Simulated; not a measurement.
# Magnetic couplings in CuH₄Cl₂O₂

CuH₄Cl₂O₂ in the orthorhombic space group Pmna, a = 8.056 Å, b = 3.728 Å and c = 7.395 Å. The couplings belong to the antiferromagnetic state, calculated with the PBEsol+U functional (a plane-wave cutoff of 420 eV and 4 × 4 × 4 k-points for the magnetic cell of 36 atoms), with U = 6 eV on Cu d; the moments are 0.63 μB on Cu, counted near the atoms alone. They come from small turns of the moments, whose directions were held while everything else could respond. Energies follow E = −Σ J(ij) e(i)·e(j) over all i ≠ j (each pair enters twice) with unit vectors e; J > 0 favours parallel moments.

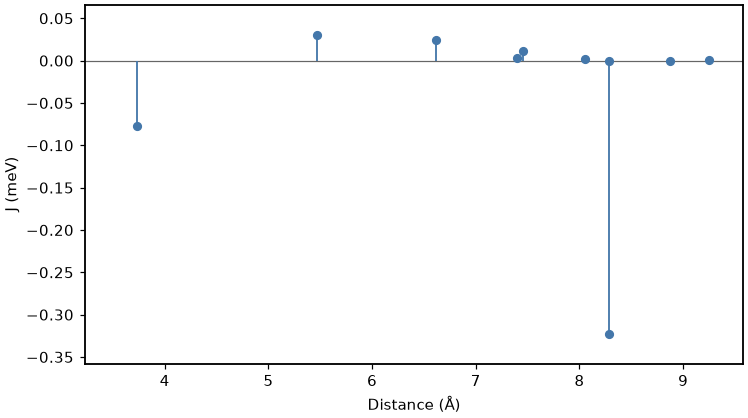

The strongest couplings join Cu–Cu pairs 8.28 Å apart (4 neighbours); they aren't all alike and run from −0.32 to 0.00 meV. That isn't the nearest pair: at 3.73 Å the coupling is −0.08 meV. No pair farther apart than 8.28 Å has more than a tenth of the largest coupling (pairs were taken out to 11.6 Å). As a check, the couplings were set against total energies of other collinear orders: the costliest of the three lies 1.97 meV a magnetic atom above this state in self-consistent runs, and 1.99 meV by the couplings. Whether the real crystal orders in this way isn't compared here.

The larger couplings, nearest first:

```
 pair  distance (Å)  neighbours        J (meV)
Cu–Cu          3.73           2          −0.08
Cu–Cu          5.47           4           0.03
Cu–Cu          6.62           8           0.02
Cu–Cu          8.28           4  −0.32 to 0.00
```

Wall times of the underlying runs (PBEsol+U, spin-polarised, CuH4Cl2O2, cutoff 420 eV), all on 1 × NVIDIA GB200 (shared by up to 2 runs) with 32 threads of Arm Neoverse V2, shared host:

| run | atoms | k-mesh | runs | wall time |
| --- | --- | --- | --- | --- |
| SCF | 18 | 4×8×4 | 2 | 2.1 to 2.7 s each |
| SCF | 36 | 4×8×2 | 1 | 5.9 s |
| SCF, exchange couplings and bands, from a saved state | 36 | 4×4×4 | 1 | 30 s |

Each time is that of one step. Some steps read the files of earlier runs, which need not all be listed here.
